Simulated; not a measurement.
# Neighbours in CaO, shell by shell

Lime (CaO) in the cubic space group Fm3̄m; a = 4.708 Å. This is the relaxed structure, by LDA.

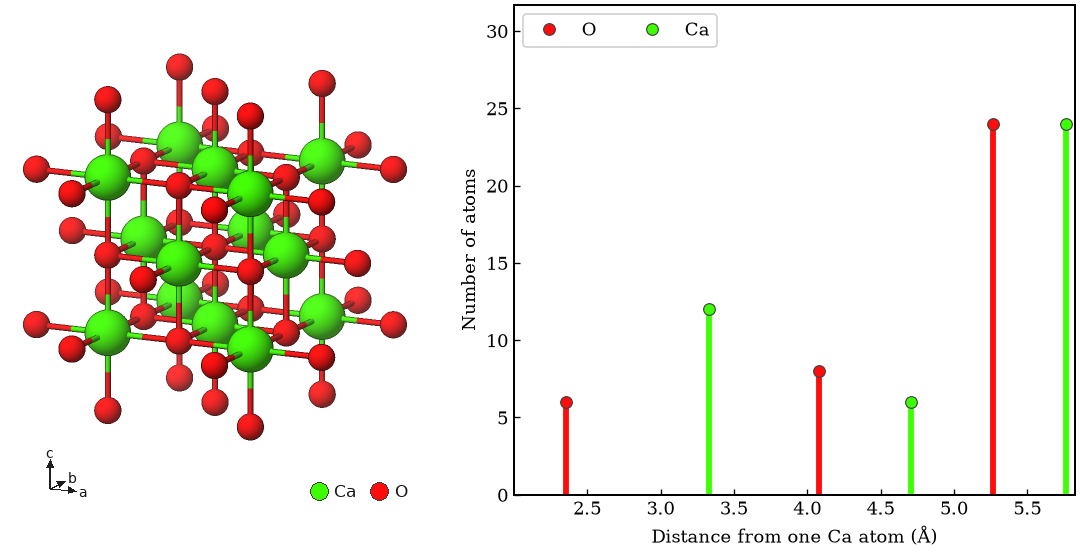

Counting outward from one Ca, the atoms come in shells: 6 O at 2.35 Å, 12 Ca at 3.33 Å, 8 O at 4.08 Å and 6 Ca at 4.71 Å. These are the distances at which a pair distribution function of the crystal peaks. The nearest other Ca atoms lie 3.33 Å away, 1.41 times as far as the first shell.

```
distance (Å)  element  atoms
       2.354        O      6
       3.329       Ca     12
       4.077        O      8
       4.708       Ca      6
       5.264        O     24
       5.766       Ca     24
```

Cost of the run (cell relaxation, LDA, CaO, 2 atoms, k-mesh 8×8×8, cutoff 420 eV): 3.2 s of wall time on 4 threads of Arm Neoverse V2, shared host.
